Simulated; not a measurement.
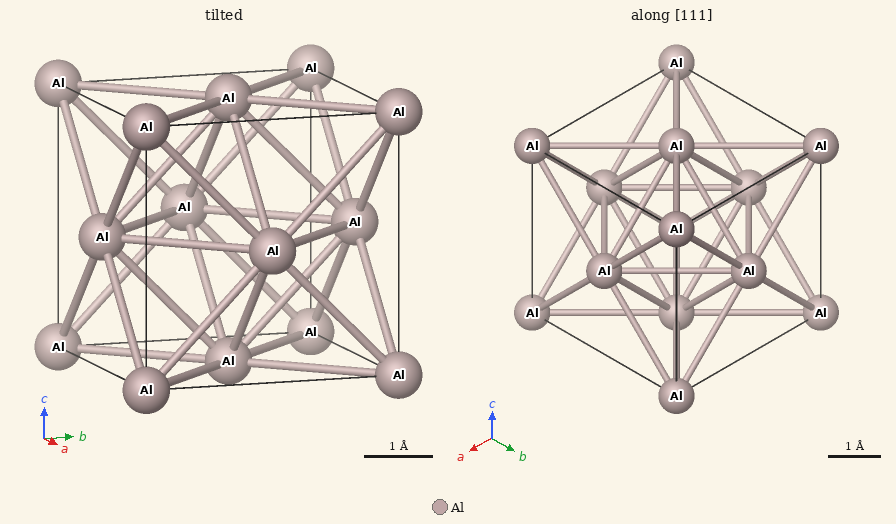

Structure drawing (ball-and-stick), viewed slightly off an axis and along [111]. The conventional unit cell is outlined; an atom on or near a face, edge or corner is repeated at each equivalent position.

What can be read from this drawing?

The element is aluminium. The lattice is face-centred cubic and the space group Fm-3m (No. 225). It adopts the structure known as face-centred cubic (Cu type). The cell holds four atoms. The Al atoms are each bonded to twelve Al in a cuboctahedral arrangement at about 2.8 Å. The bonds build a three-dimensional framework.

The model was built from a structure as deposited in the Crystallography Open Database. Earlier steps of the study may have refined or changed the cell and positions. An electronic-structure calculation with the program was run on it.

Run time: a run of the calculation behind this took 1 s of wall time on 4 threads (processor not recorded). The program was a development build.
